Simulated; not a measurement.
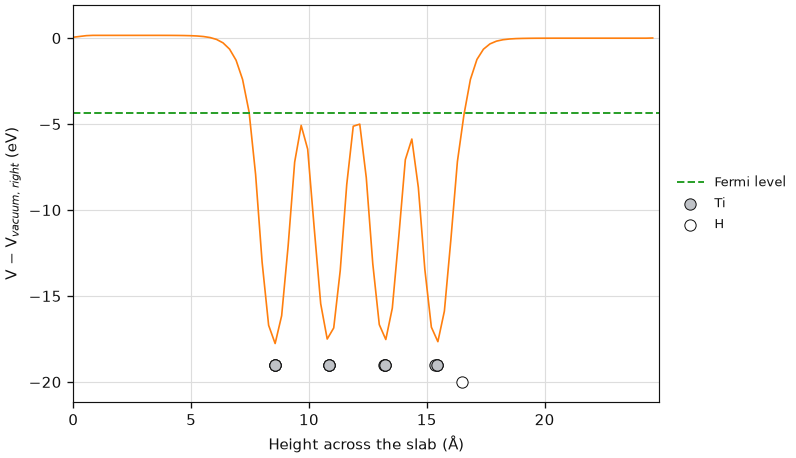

Plane-averaged electrostatic potential energy of an electron across the slab; circles at the bottom mark the heights of the atoms (positions after relaxation).

Structure: a (001) slab cut from Ti (P6_3/mmc), of composition Ti16H (not the bulk's), ended by Ti planes, 17 atoms in the cell; a = 5.77 Å, b = 5.77 Å, c = 24.86 Å, α = 90.00°, β = 90.00°, γ = 120.00°.

Level of theory: DFT PBE+D3(BJ), scalar-relativistic, plane waves, PAW, spin-polarised, 4×4×1 k mesh, Gaussian smearing of 0.1 eV.

**What is the work function?**

The work function is 4.38 eV at the right face and 4.54 eV at the left.

**Do the two faces differ, and what does that say about the slab's dipole?**

The vacuum levels differ by 0.16 eV, so the slab carries a dipole along its normal.

**How thick are slab and vacuum?**

The outermost atoms are 8.0 Å apart, which leaves 16.9 Å of vacuum in a cell 24.9 Å high.

Some starting moments didn't survive the run.

Time and hardware: the PBE+D3(BJ) relaxation behind this (17 atoms in its input) took 84 s (wall time) on 8 threads of Arm Neoverse V2, with a peak memory of 2.6 GiB. The host was shared, so the time is rough. The program was a development build.
